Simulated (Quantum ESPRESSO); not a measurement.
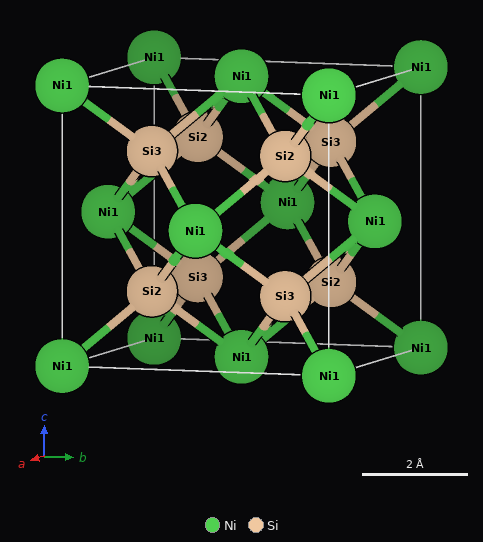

*The input geometry (ball-and-stick view of the cell 4 times as large as that of the calculation, set on its symmetry axes, seen slightly off an axis; atoms are numbered from 1 in the order of the input). An atom can appear more than once, as a periodic image.*

**Relaxation of cell and atoms of NiSi2 (part 1 of 3)**

- system: NiSi2 (Fm-3m, 3 atoms in the cell)
- method: Kohn-Sham DFT of a periodic cell, PBEsol with D3(BJ), GBRV 1.5 PBEsol, spin-polarised (Quantum ESPRESSO 7.5)

The structure derives from an entry of the Crystallography Open Database.

Input file:
```
&CONTROL
  calculation = 'vc-relax'
  prefix = 'pwscf'
  outdir = './tmp'
  pseudo_dir = './pseudo'
  tprnfor = .true.
  tstress = .true.
  disk_io = 'low'
  nstep = 40
  forc_conv_thr = 0.0004
  etot_conv_thr = 1d-05
/
&SYSTEM
  ibrav = 0
  A = 3.82261926
  nat = 3
  ntyp = 2
  ecutwfc = 45
  ecutrho = 360
  nbnd = 23
  occupations = 'smearing'
  smearing = 'fd'
  degauss = 0.00367493
  nspin = 2
  starting_magnetization(1) = 0.0556
  starting_magnetization(2) = 0
  vdw_corr = 'grimme-d3'
  dftd3_version = 4
/
&ELECTRONS
  conv_thr = 6d-10
  electron_maxstep = 120
  mixing_beta = 0.3
/
&IONS
  ion_dynamics = 'bfgs'
/
&CELL
  cell_dynamics = 'bfgs'
  press = 0
  press_conv_thr = 0.3
/
ATOMIC_SPECIES
Ni    58.6934 ni_pbesol_v1.4.uspp.F.UPF
Si    28.0850 si_pbesol_v1.uspp.F.UPF
CELL_PARAMETERS alat
   0.0000000000    0.7071067810    0.7071067810
   0.7071067810    0.0000000000    0.7071067810
   0.7071067810    0.7071067810    0.0000000000
ATOMIC_POSITIONS alat
Ni     0.0000000000    0.0000000000    0.0000000000
Si     1.0606601715    1.0606601715    1.0606601715
Si     0.3535533905    0.3535533905    0.3535533905
K_POINTS automatic
9 9 9 0 0 0
```

Launched with:
```bash
OMP_NUM_THREADS=1 mpirun -n 2 pw.x -nk 2 -in pw.in > pw.out
```

Output:
```
This program is part of the open-source Quantum ESPRESSO suite
     for quantum simulation of materials; please cite
         "P. Giannozzi et al., J. Phys.:Condens. Matter 21 395502 (2009);
         "P. Giannozzi et al., J. Phys.:Condens. Matter 29 465901 (2017);
         "P. Giannozzi et al., J. Chem. Phys. 152 154105 (2020);
          URL
     in publications or presentations arising from this work. More details at

     Message from routine setup:
     using ibrav=0 with symmetry is DISCOURAGED, use correct ibrav instead

     K-points division:     npool     =       2
     Subspace diagonalization in iterative solution of the eigenvalue problem:
     a serial algorithm will be used

     G-vector sticks info
     --------------------
     sticks:   dense  smooth     PW     G-vecs:    dense   smooth      PW
     Sum        1285     649    199                30731    10969    1917

     Using Slab Decomposition

     bravais-lattice index     =            0
     lattice parameter (alat)  =       7.2237  a.u.
     unit-cell volume          =     266.5414 (a.u.)^3
     number of atoms/cell      =            3
     number of atomic types    =            2
     number of electrons       =        26.00
     number of Kohn-Sham states=           23
     kinetic-energy cutoff     =      45.0000  Ry
     charge density cutoff     =     360.0000  Ry
     scf convergence threshold =      6.0E-10
     mixing beta               =       0.3000
     number of iterations used =            8  plain     mixing
     energy convergence thresh.=      1.0E-05
     force convergence thresh. =      4.0E-04
     press convergence thresh. =      3.0E-01
     Exchange-correlation= SLA  PW   PSX  PSC
                           (   1   4  10   8   0   0   0)
     nstep                     =           40

     celldm(1)=   7.223703  celldm(2)=   0.000000  celldm(3)=   0.000000
     celldm(4)=   0.000000  celldm(5)=   0.000000  celldm(6)=   0.000000

     crystal axes: (cart. coord. in units of alat)
               a(1) = (   0.000000   0.707107   0.707107 )
               a(2) = (   0.707107   0.000000   0.707107 )
               a(3) = (   0.707107   0.707107   0.000000 )

     reciprocal axes: (cart. coord. in units 2 pi/alat)
               b(1) = ( -0.707107  0.707107  0.707107 )
               b(2) = (  0.707107 -0.707107  0.707107 )
               b(3) = (  0.707107  0.707107 -0.707107 )

     PseudoPot. # 1 for Ni read from file:
     ni_pbesol_v1.4.uspp.F.UPF
     Pseudo is Ultrasoft + core correction, Zval = 18.0
     Generated by new atomic code, or converted to UPF format
     Using radial grid of  865 points,  6 beta functions with:
                l(1) =   0
                l(2) =   0
                l(3) =   1
                l(4) =   1
                l(5) =   2
                l(6) =   2
     Q(r) pseudized with 10 coefficients,  rinner =    0.980   0.980   0.980
                                                       0.980   0.980

     PseudoPot. # 2 for Si read from file:
     si_pbesol_v1.uspp.F.UPF
     Pseudo is Ultrasoft + core correction, Zval =  4.0
     Generated by new atomic code, or converted to UPF format
     Using radial grid of  899 points,  6 beta functions with:
                l(1) =   0
                l(2) =   0
                l(3) =   1
                l(4) =   1
                l(5) =   2
                l(6) =   2
     Q(r) pseudized with  8 coefficients,  rinner =    0.900   0.900   0.900
                                                       0.900   0.900

     atomic species   valence    mass     pseudopotential
     Ni               18.00    58.69340     Ni( 1.00)
     Si                4.00    28.08500     Si( 1.00)

     Starting magnetic structure
     atomic species   magnetization
     Ni              0.056
     Si              0.000

     48 Sym. Ops., with inversion, found

   Cartesian axes

     site n.     atom                  positions (alat units)
         1        Ni     tau(   1) = (   0.0000000   0.0000000   0.0000000  )
         2        Si     tau(   2) = (   1.0606602   1.0606602   1.0606602  )
         3        Si     tau(   3) = (   0.3535534   0.3535534   0.3535534  )

     --------------------------------------------
     DFT-D3 Dispersion Correction (3-body terms):
     --------------------------------------------
       Reference C6 values for interpolation:

         atom   Coordination number   C6
         Si         0.000           635.71
         Si         0.951           540.53
         Si         1.944           466.25
         Si         2.941           443.01
         Si         3.868           299.55
         Ni         0.000          1149.49
         Ni         1.794           356.66
         Ni         6.546           257.56
         Ni         6.292           283.75

       Values used:

         atom   Coordination number  R0_AB[au]  C6      C8
         Ni         7.537            3.162    259.86  21774.59
         Si         7.513            3.583    299.55  21425.58
         Si         7.513            3.583    299.55  21425.58

         Molecular C6 ( Ry / a.u.^6 ) =      2568.94

     number of k points=    35  Fermi-Dirac smearing, width (Ry)=  0.0037
                       cart. coord. in units 2pi/alat
        k(    1) = (   0.0000000   0.0000000   0.0000000), wk =   0.0013717
        k(    2) = (   0.0785674   0.0785674  -0.0785674), wk =   0.0109739
        k(    3) = (   0.1571348   0.1571348  -0.1571348), wk =   0.0109739
        k(    4) = (   0.2357023   0.2357023  -0.2357023), wk =   0.0109739
        k(    5) = (   0.3142697   0.3142697  -0.3142697), wk =   0.0109739
        k(    6) = (   0.1571348  -0.0000000   0.0000000), wk =   0.0082305
        k(    7) = (   0.2357023   0.0785674  -0.0785674), wk =   0.0329218
        k(    8) = (   0.3142697   0.1571348  -0.1571348), wk =   0.0329218
        k(    9) = (   0.3928371   0.2357023  -0.2357023), wk =   0.0329218
        k(   10) = (  -0.2357023  -0.3928371   0.3928371), wk =   0.0329218
        k(   11) = (  -0.1571348  -0.3142697   0.3142697), wk =   0.0329218
        k(   12) = (  -0.0785674  -0.2357023   0.2357023), wk =   0.0329218
        k(   13) = (  -0.0000000  -0.1571348   0.1571348), wk =   0.0164609
        k(   14) = (   0.3142697  -0.0000000   0.0000000), wk =   0.0082305
        k(   15) = (   0.3928371   0.0785674  -0.0785674), wk =   0.0329218
        k(   16) = (   0.4714045   0.1571348  -0.1571348), wk =   0.0329218
        k(   17) = (  -0.1571348  -0.4714045   0.4714045), wk =   0.0329218
        k(   18) = (  -0.0785674  -0.3928371   0.3928371), wk =   0.0329218
        k(   19) = (   0.0000000  -0.3142697   0.3142697), wk =   0.0164609
        k(   20) = (   0.4714045  -0.0000000   0.0000000), wk =   0.0082305
        k(   21) = (   0.5499719   0.0785674  -0.0785674), wk =   0.0329218
        k(   22) = (  -0.0785674  -0.5499719   0.5499719), wk =   0.0329218
        k(   23) = (  -0.0000000  -0.4714045   0.4714045), wk =   0.0164609
        k(   24) = (   0.6285394  -0.0000000   0.0000000), wk =   0.0082305
        k(   25) = (   0.0000000  -0.6285394   0.6285394), wk =   0.0164609
        k(   26) = (   0.3142697   0.1571348   0.0000000), wk =   0.0329218
        k(   27) = (   0.3928371   0.2357023  -0.0785674), wk =   0.0658436
        k(   28) = (  -0.2357023  -0.3928371   0.5499719), wk =   0.0658436
        k(   29) = (   0.4714045   0.1571348   0.0000000), wk =   0.0329218
        k(   30) = (  -0.1571348  -0.4714045   0.6285394), wk =   0.0658436
        k(   31) = (  -0.0785674  -0.3928371   0.5499719), wk =   0.0658436
        k(   32) = (   0.0000000  -0.3142697   0.4714045), wk =   0.0329218
        k(   33) = (  -0.0785674  -0.5499719   0.7071068), wk =   0.0329218
        k(   34) = (  -0.0000000  -0.4714045   0.6285394), wk =   0.0329218
        k(   35) = (  -0.0785674  -0.3928371   0.7071068), wk =   0.0329218

     Dense  grid:    30731 G-vectors     FFT dimensions: (  45,  45,  45)

     Smooth grid:    10969 G-vectors     FFT dimensions: (  32,  32,  32)

     Check: negative core charge=   -0.000002
     Generating pointlists ...
     new r_m :   0.2526 (alat units)  1.8247 (a.u.) for type    1
     new r_m :   0.2526 (alat units)  1.8247 (a.u.) for type    2

     Initial potential from superposition of free atoms

     starting charge      23.9987, renormalised to      26.0000
     Starting wfcs are   21 randomized atomic wfcs +    2 random wfcs

     Self-consistent Calculation

     iteration #  1     ecut=    45.00 Ry     beta= 0.30
     Davidson diagonalization with overlap
     ethr =  1.00E-02,  avg # of iterations =  5.5

     total energy              =    -345.74606338 Ry
     estimated scf accuracy    <      51.40460614 Ry

     total magnetization       =     0.05 Bohr mag/cell
     absolute magnetization    =     0.10 Bohr mag/cell

     iteration #  2     ecut=    45.00 Ry     beta= 0.30
     Davidson diagonalization with overlap
     ethr =  1.00E-02,  avg # of iterations =  3.0

     total energy              =    -362.24003505 Ry
     estimated scf accuracy    <      18.22057268 Ry

     total magnetization       =     0.02 Bohr mag/cell
     absolute magnetization    =     0.05 Bohr mag/cell

     iteration #  3     ecut=    45.00 Ry     beta= 0.30
     Davidson diagonalization with overlap
     ethr =  1.00E-02,  avg # of iterations =  2.0

     total energy              =    -362.44170729 Ry
     estimated scf accuracy    <       3.98969900 Ry

     total magnetization       =     0.03 Bohr mag/cell
     absolute magnetization    =     0.06 Bohr mag/cell

     iteration #  4     ecut=    45.00 Ry     beta= 0.30
     Davidson diagonalization with overlap
     ethr =  1.00E-02,  avg # of iterations =  1.0

     total energy              =    -362.56710506 Ry
     estimated scf accuracy    <       1.02712167 Ry

     total magnetization       =     0.08 Bohr mag/cell
     absolute magnetization    =     0.11 Bohr mag/cell

     iteration #  5     ecut=    45.00 Ry     beta= 0.30
     Davidson diagonalization with overlap
     ethr =  3.95E-03,  avg # of iterations =  1.1

     total energy              =    -362.21595527 Ry
     estimated scf accuracy    <       0.61962019 Ry

     total magnetization       =     0.08 Bohr mag/cell
     absolute magnetization    =     0.15 Bohr mag/cell

     iteration #  6     ecut=    45.00 Ry     beta= 0.30
     Davidson diagonalization with overlap
     ethr =  2.38E-03,  avg # of iterations =  2.4

     total energy              =    -362.47351637 Ry
     estimated scf accuracy    <       0.79615180 Ry

     total magnetization       =     0.04 Bohr mag/cell
     absolute magnetization    =     0.09 Bohr mag/cell

     iteration #  7     ecut=    45.00 Ry     beta= 0.30
     Davidson diagonalization with overlap
     ethr =  2.38E-03,  avg # of iterations =  1.0

     total energy              =    -362.40573617 Ry
     estimated scf accuracy    <       0.85058638 Ry

     total magnetization       =     0.04 Bohr mag/cell
     absolute magnetization    =     0.09 Bohr mag/cell

     iteration #  8     ecut=    45.00 Ry     beta= 0.30
     Davidson diagonalization with overlap
     ethr =  2.38E-03,  avg # of iterations =  1.0

     total energy              =    -362.36388171 Ry
     estimated scf accuracy    <       0.29178950 Ry

     total magnetization       =     0.05 Bohr mag/cell
     absolute magnetization    =     0.09 Bohr mag/cell

     iteration #  9     ecut=    45.00 Ry     beta= 0.30
     Davidson diagonalization with overlap
     ethr =  1.12E-03,  avg # of iterations =  1.0

     total energy              =    -362.38280125 Ry
     estimated scf accuracy    <       0.00862924 Ry

     total magnetization       =     0.02 Bohr mag/cell
     absolute magnetization    =     0.04 Bohr mag/cell

     iteration # 10     ecut=    45.00 Ry     beta= 0.30
     Davidson diagonalization with overlap
     ethr =  3.32E-05,  avg # of iterations =  2.4

     total energy              =    -362.38384836 Ry
     estimated scf accuracy    <       0.00340027 Ry

     total magnetization       =     0.02 Bohr mag/cell
     absolute magnetization    =     0.04 Bohr mag/cell

[... 76 further cycles ...]
     iteration # 16     ecut=    45.00 Ry     beta= 0.30
     Davidson diagonalization with overlap
     ethr =  2.97E-08,  avg # of iterations =  1.0

     total energy              =    -362.38347488 Ry
     estimated scf accuracy    <       0.00000165 Ry

     total magnetization       =    -0.00 Bohr mag/cell
     absolute magnetization    =     0.00 Bohr mag/cell

     iteration # 17     ecut=    45.00 Ry     beta= 0.30
     Davidson diagonalization with overlap
     ethr =  6.34E-09,  avg # of iterations =  1.0

     total energy              =    -362.38347499 Ry
     estimated scf accuracy    <       0.00000017 Ry

     total magnetization       =    -0.00 Bohr mag/cell
     absolute magnetization    =     0.00 Bohr mag/cell

     iteration # 18     ecut=    45.00 Ry     beta= 0.30
     Davidson diagonalization with overlap
     ethr =  6.66E-10,  avg # of iterations =  1.3

     total energy              =    -362.38347494 Ry
     estimated scf accuracy    <       0.00000033 Ry

     total magnetization       =    -0.00 Bohr mag/cell
     absolute magnetization    =     0.00 Bohr mag/cell

     iteration # 19     ecut=    45.00 Ry     beta= 0.30
     Davidson diagonalization with overlap
     ethr =  6.66E-10,  avg # of iterations =  1.0

     total energy              =    -362.38347496 Ry
     estimated scf accuracy    <       0.00000002 Ry

     total magnetization       =    -0.00 Bohr mag/cell
     absolute magnetization    =     0.00 Bohr mag/cell

     iteration # 20     ecut=    45.00 Ry     beta= 0.30
     Davidson diagonalization with overlap
     ethr =  6.19E-11,  avg # of iterations =  2.1

     total energy              =    -362.38347496 Ry
     estimated scf accuracy    <          2.5E-09 Ry

     total magnetization       =    -0.00 Bohr mag/cell
     absolute magnetization    =     0.00 Bohr mag/cell

     iteration # 21     ecut=    45.00 Ry     beta= 0.30
     Davidson diagonalization with overlap
     ethr =  9.49E-12,  avg # of iterations =  2.7

     total energy              =    -362.38347496 Ry
     estimated scf accuracy    <          1.4E-09 Ry

     total magnetization       =    -0.00 Bohr mag/cell
     absolute magnetization    =     0.00 Bohr mag/cell

     iteration # 22     ecut=    45.00 Ry     beta= 0.30
     Davidson diagonalization with overlap
     ethr =  5.39E-12,  avg # of iterations =  2.0

     total energy              =    -362.38347496 Ry
     estimated scf accuracy    <          3.9E-10 Ry

     total magnetization       =     0.00 Bohr mag/cell
     absolute magnetization    =     0.00 Bohr mag/cell

     iteration # 23     ecut=    45.00 Ry     beta= 0.30
     Davidson diagonalization with overlap
     ethr =  1.52E-12,  avg # of iterations =  1.1

     total energy              =    -362.38347496 Ry
     estimated scf accuracy    <          3.8E-10 Ry

     total magnetization       =     0.00 Bohr mag/cell
     absolute magnetization    =     0.00 Bohr mag/cell

     iteration # 24     ecut=    45.00 Ry     beta= 0.30
     Davidson diagonalization with overlap
     ethr =  1.46E-12,  avg # of iterations =  2.0

     total energy              =    -362.38347496 Ry
     estimated scf accuracy    <          8.6E-11 Ry

     total magnetization       =    -0.00 Bohr mag/cell
     absolute magnetization    =     0.00 Bohr mag/cell

     iteration # 25     ecut=    45.00 Ry     beta= 0.30
     Davidson diagonalization with overlap
     ethr =  3.31E-13,  avg # of iterations =  1.7

     Magnetic moment per site  (integrated on atomic sphere of radius R)
     atom   1 (R=0.253)  charge= 16.6237  magn= -0.0000
     atom   2 (R=0.253)  charge=  1.7875  magn= -0.0000
     atom   3 (R=0.253)  charge=  1.7875  magn= -0.0000

     End of self-consistent calculation

 ------ SPIN UP ------------

          k = 0.0000 0.0000 0.0000 (  1363 PWs)   bands (ev):

   -90.8998 -51.4524 -51.4524 -51.4524  -0.5710   8.1712   8.1712   8.1712
     9.9045   9.9045  13.5299  15.3622  15.3622  15.3622  15.7809  15.7809
    15.7809  18.3468  18.3468  18.3468  20.5522  20.5522  22.6214

          k = 0.0793 0.0793-0.0793 (  1327 PWs)   bands (ev):

   -90.8998 -51.4525 -51.4524 -51.4524  -0.3834   7.8173   8.2303   8.2303
     9.8701   9.8701  12.9461  14.2948  14.5544  14.5544  16.5659  16.5659
    17.5719  17.7962  17.7962  18.0411  21.7237  21.7237  23.4777

          k = 0.1587 0.1587-0.1587 (  1330 PWs)   bands (ev):

   -90.8998 -51.4529 -51.4525 -51.4525   0.1734   6.8388   8.3774   8.3774
     9.8215   9.8215  11.3455  13.6402  13.6402  14.6872  16.2553  16.2553
    17.2688  18.6303  18.6303  19.4034  23.8659  23.8659  25.7731

          k = 0.2380 0.2380-0.2380 (  1326 PWs)   bands (ev):

   -90.8997 -51.4534 -51.4526 -51.4526   1.0789   5.4180   8.5224   8.5224
     9.8830   9.8830  10.2577  12.7772  12.7772  15.1413  15.7104  15.7104
    16.6806  20.3644  20.3644  21.1232  26.2232  26.2232  27.6357

          k = 0.3174 0.3174-0.3174 (  1329 PWs)   bands (ev):

   -90.8997 -51.4536 -51.4526 -51.4526   2.2705   3.8733   8.5870   8.5870
     9.7649  10.0613  10.0613  12.1575  12.1575  15.3452  15.4569  15.4569
    16.3960  22.2869  22.2869  23.0362  25.3806  25.3806  25.6345

          k = 0.1587-0.0000 0.0000 (  1323 PWs)   bands (ev):

   -90.8998 -51.4525 -51.4524 -51.4524  -0.3209   7.8400   8.1968   8.1968
     9.7432   9.9532  13.4023  13.6251  13.6251  14.7650  16.2177  16.6687
    17.8333  17.8333  18.6767  18.6767  20.6175  22.4906  23.7095

          k = 0.2380 0.0793-0.0793 (  1333 PWs)   bands (ev):

   -90.8998 -51.4528 -51.4525 -51.4525   0.1129   7.1847   8.2750   8.3259
     9.5649   9.9831  11.8302  12.8224  13.5016  14.3201  16.4318  16.6783
    17.7993  18.3699  19.4703  19.7051  21.9437  24.0756  25.4073

          k = 0.3174 0.1587-0.1587 (  1326 PWs)   bands (ev):

   -90.8997 -51.4532 -51.4526 -51.4526   0.9027   5.9852   8.4154   8.4619
     9.4852  10.0389  10.4608  12.1590  12.6844  14.3812  16.7665  16.8846
    17.4130  18.1556  21.1347  21.5455  24.1795  26.1777  27.6234

          k = 0.3967 0.2380-0.2380 (  1314 PWs)   bands (ev):

   -90.8997 -51.4535 -51.4527 -51.4526   2.0089   4.4924   8.4478   8.5551
     9.5073   9.9104  10.1214  11.7350  11.8813  14.4263  16.2241  17.0272
    17.2398  19.6775  22.8753  23.4209  25.0705  25.2610  27.3881

          k =-0.2380-0.3967 0.3967 (  1325 PWs)   bands (ev):

   -90.8997 -51.4536 -51.4527 -51.4526   2.8147   3.5673   8.3233   8.6683
     9.4762   9.9789  10.0924  11.3880  11.8924  14.5749  15.8457  16.7050
    17.5378  21.7684  22.0921  22.6517  25.9152  25.9783  26.2139

          k =-0.1587-0.3174 0.3174 (  1319 PWs)   bands (ev):
```

The PBEsol+D3(BJ) cell relaxation behind this (3 atoms in its input) took 1.9 min on 2 MPI ranks of Intel Xeon 6975P-C (Granite Rapids). The host was shared, so the time is rough.
